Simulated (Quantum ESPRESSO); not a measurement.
# Magnetic state of FeAs (Westerveldite) from several starts, part 2 of 3

Aim: find out which collinear order of FeAs (Westerveldite) costs least.

Quantum ESPRESSO 7.5; PBE; plane waves with GBRV 1.5 PBE potentials, no spin-orbit coupling.

So far, absolute magnetization (μB): step 2 (run 1, typed as ferro ++++) 3.82.

The database entry behind the starting cell differs from later determinations by our own check (old inner coordinates), so it need not match the best structure at ambient conditions.

## Step 3: Run 2 (antiferro ++−−)

The input, pw.in:

```
&CONTROL
  calculation = 'scf'
  prefix = 'pwscf'
  outdir = './tmp'
  pseudo_dir = './pseudo'
  disk_io = 'nowf'
/
&SYSTEM
  ibrav = 0
  celldm(1) = 8
  nat = 8
  ntyp = 3
  ecutwfc = 40
  ecutrho = 280
  nbnd = 55
  occupations = 'smearing'
  smearing = 'fd'
  degauss = 0.00367493
  nspin = 2
  starting_magnetization(1) = 0.175
  starting_magnetization(2) = -0.175
  starting_magnetization(3) = 0
/
&ELECTRONS
  conv_thr = 1.6d-08
  electron_maxstep = 150
  mixing_beta = 0.3
/
ATOMIC_SPECIES
Fe1    55.8450 fe_pbe_v1.5.uspp.F.UPF
Fe2    55.8450 fe_pbe_v1.5.uspp.F.UPF
As     74.9216 as_pbe_v1.uspp.F.UPF
CELL_PARAMETERS alat
   1.2847775489799    0.0000000000000    0.0000000000000
   0.0000000000000    0.7967557772953    0.0000000000000
   0.0000000000000    0.0000000000000    1.4239086349055
ATOMIC_POSITIONS crystal
Fe1     0.9900000000    0.7500000000    0.1900000000
Fe1     0.0100000000    0.2500000000    0.8100000000
Fe2     0.5100000000    0.2500000000    0.6900000000
Fe2     0.4900000000    0.7500000000    0.3100000000
As      0.8000000000    0.7500000000    0.5800000000
As      0.2000000000    0.2500000000    0.4200000000
As      0.7000000000    0.2500000000    0.0800000000
As      0.3000000000    0.7500000000    0.9200000000
K_POINTS automatic
6 10 6 0 0 0
```

Run with:

```
$ OMP_NUM_THREADS=1 mpirun -n 4 pw.x -nk 4 -in pw.in > pw.out
```

The program printed:

```text
[banner, memory and clock lines left out]
Program PWSCF v.7.5 starts

     Message from routine setup:
     using ibrav=0 with symmetry is DISCOURAGED, use correct ibrav instead

     bravais-lattice index     =            0
     lattice parameter (alat)  =       8.0000  a.u.
     unit-cell volume          =     746.2859 (a.u.)^3
     number of atoms/cell      =            8
     number of atomic types    =            3
     number of electrons       =        84.00
     number of Kohn-Sham states=           55
     kinetic-energy cutoff     =      40.0000  Ry
     charge density cutoff     =     280.0000  Ry
     scf convergence threshold =      1.6E-08
     mixing beta               =       0.3000
     number of iterations used =            8  plain     mixing
     Exchange-correlation= SLA  PW   PBE  PBE
                           (   1   4   3   4   0   0   0)

     celldm(1)=   8.000000  celldm(2)=   0.000000  celldm(3)=   0.000000
     celldm(4)=   0.000000  celldm(5)=   0.000000  celldm(6)=   0.000000

     crystal axes: (cart. coord. in units of alat)
               a(1) = (   1.284778   0.000000   0.000000 )
               a(2) = (   0.000000   0.796756   0.000000 )
               a(3) = (   0.000000   0.000000   1.423909 )

     reciprocal axes: (cart. coord. in units 2 pi/alat)
               b(1) = (  0.778345  0.000000  0.000000 )
               b(2) = (  0.000000  1.255090  0.000000 )
               b(3) = (  0.000000  0.000000  0.702292 )

     PseudoPot. # 1 for Fe read from file:
     fe_pbe_v1.5.uspp.F.UPF
     Pseudo is Ultrasoft + core correction, Zval = 16.0

     PseudoPot. # 2 for Fe read from file:
     fe_pbe_v1.5.uspp.F.UPF
     Pseudo is Ultrasoft + core correction, Zval = 16.0

     PseudoPot. # 3 for As read from file:
     as_pbe_v1.uspp.F.UPF
     Pseudo is Ultrasoft + core correction, Zval =  5.0

     atomic species   valence    mass     pseudopotential
     Fe1              16.00    55.84500     Fe( 1.00)
     Fe2              16.00    55.84500     Fe( 1.00)
     As                5.00    74.92160     As( 1.00)

     Starting magnetic structure
     atomic species   magnetization
     Fe1             0.175
     Fe2            -0.175
     As              0.000

      4 Sym. Ops., with inversion, found ( 2 have fractional translation)

   Cartesian axes

     site n.     atom                  positions (alat units)
         1        Fe1    tau(   1) = (   1.2719298   0.5975668   0.2705426  )
         2        Fe1    tau(   2) = (   0.0128478   0.1991889   1.1533660  )
         3        Fe2    tau(   3) = (   0.6552365   0.1991889   0.9824970  )
         4        Fe2    tau(   4) = (   0.6295410   0.5975668   0.4414117  )
         5        As     tau(   5) = (   1.0278220   0.5975668   0.8258670  )
         6        As     tau(   6) = (   0.2569555   0.1991889   0.5980416  )
         7        As     tau(   7) = (   0.8993443   0.1991889   0.1139127  )
         8        As     tau(   8) = (   0.3854333   0.5975668   1.3099959  )

     number of k points=   120  Fermi-Dirac smearing, width (Ry)=  0.0037

     Number of k-points >= 100: set verbosity='high' to print them.

     Dense  grid:    59063 G-vectors     FFT dimensions: (  60,  36,  64)

     Smooth grid:    25489 G-vectors     FFT dimensions: (  45,  30,  45)

     Check: negative core charge=   -0.000020
     Generating pointlists ...
     new r_m :   0.2283 (alat units)  1.8268 (a.u.) for type    1
     new r_m :   0.2283 (alat units)  1.8268 (a.u.) for type    2
     new r_m :   0.2283 (alat units)  1.8268 (a.u.) for type    3

     Initial potential from superposition of free atoms

     starting charge      79.9990, renormalised to      84.0000
     Starting wfcs are   68 randomized atomic wfcs

     Self-consistent Calculation

     iteration #  1     ecut=    40.00 Ry     beta= 0.30
     Davidson diagonalization with overlap
     ethr =  1.00E-02,  avg # of iterations =  3.2

     total energy              =   -1161.08278346 Ry
     estimated scf accuracy    <       5.11701651 Ry

     total magnetization       =     0.00 Bohr mag/cell
     absolute magnetization    =     9.18 Bohr mag/cell

     iteration #  2     ecut=    40.00 Ry     beta= 0.30
     Davidson diagonalization with overlap
     ethr =  6.09E-03,  avg # of iterations =  2.3

     total energy              =   -1161.89503082 Ry
     estimated scf accuracy    <       5.62602303 Ry

     total magnetization       =     0.00 Bohr mag/cell
     absolute magnetization    =     5.75 Bohr mag/cell

     [... further iterations left out ...]

     iteration # 17     ecut=    40.00 Ry     beta= 0.30
     Davidson diagonalization with overlap
     ethr =  7.80E-10,  avg # of iterations =  1.2

     total energy              =   -1162.56867262 Ry
     estimated scf accuracy    <       0.00000005 Ry

     total magnetization       =    -0.00 Bohr mag/cell
     absolute magnetization    =     4.99 Bohr mag/cell

     iteration # 18     ecut=    40.00 Ry     beta= 0.30
     Davidson diagonalization with overlap
     ethr =  5.94E-11,  avg # of iterations =  3.2

     Magnetic moment per site  (integrated on atomic sphere of radius R)
     atom   1 (R=0.228)  charge= 14.1988  magn=  1.1251
     atom   2 (R=0.228)  charge= 14.1988  magn=  1.1251
     atom   3 (R=0.228)  charge= 14.1989  magn= -1.1251
     atom   4 (R=0.228)  charge= 14.1989  magn= -1.1251
     atom   5 (R=0.228)  charge=  2.4426  magn=  0.0039
     atom   6 (R=0.228)  charge=  2.4426  magn=  0.0039
     atom   7 (R=0.228)  charge=  2.4426  magn= -0.0039
     atom   8 (R=0.228)  charge=  2.4426  magn= -0.0039

     End of self-consistent calculation

     Number of k-points >= 100: set verbosity='high' to print the bands.

     the Fermi energy is    14.0124 ev

!    total energy              =   -1162.56867271 Ry
     estimated scf accuracy    <          9.9E-09 Ry
     smearing contrib. (-TS)   =      -0.00255520 Ry
     internal energy E=F+TS    =   -1162.56611751 Ry

     The total energy is F=E-TS. E is the sum of the following terms:
     one-electron contribution =    -657.83947780 Ry
     hartree contribution      =     372.45431245 Ry
     xc contribution           =    -243.60329461 Ry
     ewald contribution        =    -633.57765754 Ry

     total magnetization       =    -0.00 Bohr mag/cell
     absolute magnetization    =     5.00 Bohr mag/cell

     convergence has been achieved in  18 iterations
```

It took 3 min on 4 MPI ranks of Intel Xeon 6975P-C (Granite Rapids), shared host; peak memory 1.2 GiB.

Spin moment in the atom's sphere by atom:

```
atom  spin moment in the atom's sphere (μB)
 Fe1                                   1.13
 Fe2                                   1.13
 Fe3                                  -1.13
 Fe4                                  -1.13
 As5                                   0.00
 As6                                   0.00
 As7                                   0.00
 As8                                   0.00
```

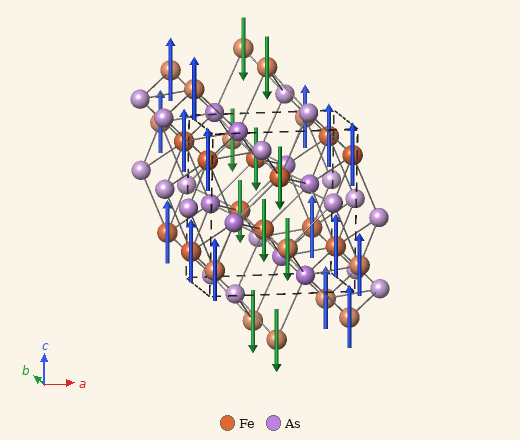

Spin moment in the atom's sphere as arrows, the longest 1.13 μB. Up and down stand for the sign. Arrows give size and sign along the axis of quantisation, drawn up and down the page. The two directions have two colours. 1×2×1 cells are drawn. Some periodic images of atoms are drawn too.

Read from the output:

```
smearing term TS       : 0.03477 eV
magnetization          : 0 μB
absolute magnetization : 4.997 μB
final state            : antiferromagnetic
```

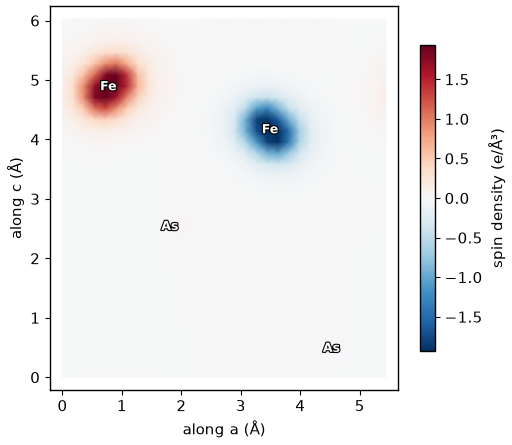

Spin density in the ac plane at fractional y = 0.250, with atoms of Fe and As within 0.2 Å of it. The map starts off the cell's origin, so that atoms lie inside it.

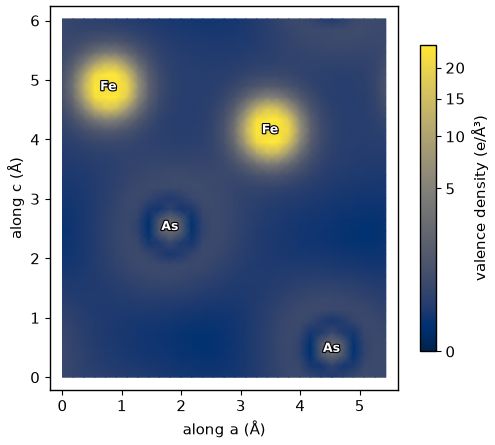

Valence density in the ac plane at fractional y = 0.250, with atoms of Fe and As within 0.2 Å of it. It is the smooth field of the valence electrons, not physical close to the nuclei. The map starts off the cell's origin, so that atoms lie inside it. The colour scale is stretched toward low values.

## Step 4: Run 3 (antiferro +−+−)

pw.in, as its differences from that of step 3:

```diff
@@ -38,4 +38,4 @@
 Fe1     0.9900000000    0.7500000000    0.1900000000
-Fe1     0.0100000000    0.2500000000    0.8100000000
-Fe2     0.5100000000    0.2500000000    0.6900000000
+Fe2     0.0100000000    0.2500000000    0.8100000000
+Fe1     0.5100000000    0.2500000000    0.6900000000
 Fe2     0.4900000000    0.7500000000    0.3100000000
```

The program printed:

```text
     [... lines left out ...]
Program PWSCF v.7.5 starts
     [... lines left out ...]
     number of atoms/cell      =            8
     [... lines left out ...]
     number of electrons       =        84.00
     number of Kohn-Sham states=           55
     kinetic-energy cutoff     =      40.0000  Ry
     charge density cutoff     =     280.0000  Ry
     scf convergence threshold =      1.6E-08
     [... lines left out ...]
      4 Sym. Ops. (no inversion) found ( 3 have fractional translation)
     [... lines left out ...]
     number of k points=    96  Fermi-Dirac smearing, width (Ry)=  0.0037
     [... lines left out ...]
     iteration # 18     ecut=    40.00 Ry     beta= 0.30
     [... lines left out ...]
     Magnetic moment per site  (integrated on atomic sphere of radius R)
     atom   1 (R=0.228)  charge= 14.1968  magn=  1.3552
     atom   2 (R=0.228)  charge= 14.1968  magn= -1.3552
     atom   3 (R=0.228)  charge= 14.1968  magn=  1.3552
     atom   4 (R=0.228)  charge= 14.1968  magn= -1.3552
     atom   5 (R=0.228)  charge=  2.4444  magn= -0.0051
     atom   6 (R=0.228)  charge=  2.4444  magn=  0.0051
     atom   7 (R=0.228)  charge=  2.4444  magn= -0.0051
     atom   8 (R=0.228)  charge=  2.4444  magn=  0.0051
     [... lines left out ...]
     the Fermi energy is    13.9212 ev
!    total energy              =   -1162.57326318 Ry
     estimated scf accuracy    <          2.7E-09 Ry
     smearing contrib. (-TS)   =      -0.00190615 Ry
     [... lines left out ...]
     total magnetization       =     0.00 Bohr mag/cell
     absolute magnetization    =     6.03 Bohr mag/cell
     convergence has been achieved in  18 iterations
```

The job ended after 2.6 min (4 MPI ranks; peak memory 0.98 GiB).

Spin moment in the atom's sphere by atom:

```
atom  spin moment in the atom's sphere (μB)
 Fe1                                   1.36
 Fe2                                  -1.36
 Fe3                                   1.36
 Fe4                                  -1.36
 As5                                  -0.01
 As6                                   0.01
 As7                                  -0.01
 As8                                   0.01
```

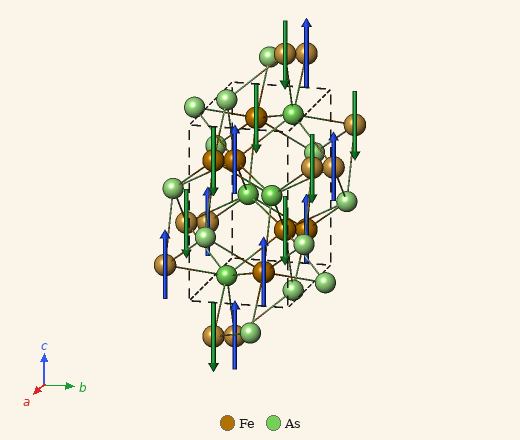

Spin moment in the atom's sphere as arrows, the longest 1.36 μB. Up and down stand for the sign. Arrows give size and sign along the axis of quantisation, drawn up and down the page. The two directions have two colours. Some periodic images of atoms are drawn too.

This step gave:

```
smearing term TS       : 0.02593 eV
magnetization          : 0 μB
absolute magnetization : 6.026 μB
final state            : antiferromagnetic
```

## Step 5: Start 4: antiferro +−−+

pw.in, as its differences from that of step 4:

```diff
@@ -39,4 +39,4 @@
 Fe2     0.0100000000    0.2500000000    0.8100000000
-Fe1     0.5100000000    0.2500000000    0.6900000000
-Fe2     0.4900000000    0.7500000000    0.3100000000
+Fe2     0.5100000000    0.2500000000    0.6900000000
+Fe1     0.4900000000    0.7500000000    0.3100000000
 As      0.8000000000    0.7500000000    0.5800000000
```

The program printed:

```text
     [... lines left out ...]
Program PWSCF v.7.5 starts
     [... lines left out ...]
     number of atoms/cell      =            8
     [... lines left out ...]
     number of electrons       =        84.00
     number of Kohn-Sham states=           55
     kinetic-energy cutoff     =      40.0000  Ry
     charge density cutoff     =     280.0000  Ry
     scf convergence threshold =      1.6E-08
     [... lines left out ...]
      4 Sym. Ops. (no inversion) found ( 3 have fractional translation)
     [... lines left out ...]
     number of k points=    96  Fermi-Dirac smearing, width (Ry)=  0.0037
     [... lines left out ...]
     iteration # 18     ecut=    40.00 Ry     beta= 0.30
     [... lines left out ...]
     Magnetic moment per site  (integrated on atomic sphere of radius R)
     atom   1 (R=0.228)  charge= 14.1995  magn=  1.1744
     atom   2 (R=0.228)  charge= 14.1995  magn= -1.1746
     atom   3 (R=0.228)  charge= 14.1995  magn= -1.1746
     atom   4 (R=0.228)  charge= 14.1995  magn=  1.1744
     atom   5 (R=0.228)  charge=  2.4425  magn=  0.0052
     atom   6 (R=0.228)  charge=  2.4425  magn= -0.0052
     atom   7 (R=0.228)  charge=  2.4425  magn= -0.0052
     atom   8 (R=0.228)  charge=  2.4425  magn=  0.0052
     [... lines left out ...]
     the Fermi energy is    13.8991 ev
!    total energy              =   -1162.57013799 Ry
     estimated scf accuracy    <          5.2E-09 Ry
     smearing contrib. (-TS)   =      -0.00244729 Ry
     [... lines left out ...]
     total magnetization       =    -0.00 Bohr mag/cell
     absolute magnetization    =     5.25 Bohr mag/cell
     convergence has been achieved in  18 iterations
```

The job ended after 2.5 min (4 MPI ranks; peak memory 1.1 GiB).

This step gave:

- smearing term TS: 0.03330 eV
- magnetization: 0 μB
- absolute magnetization: 5.25 μB
- final state: antiferromagnetic
- largest moment: 1.175 μB

(Continued in part 3 of 3.)

[Logs and program files are shortened in this print: banners, set-up blocks, solver, clock and traceback lines can be left out without a mark of their own.]

[Logs are printed without paths, hosts, clocks, repeated set-up lines and the standing remarks that a program may print on its own settings, such as how far it seeks lower states.]

[Hosts, paths, dates, database ids (printed as entryN), source tags and the programs' standing remarks are cut or masked in the printed files.]

[Where a cell is said to come from a database of computed structures, the database is the Materials Project.]
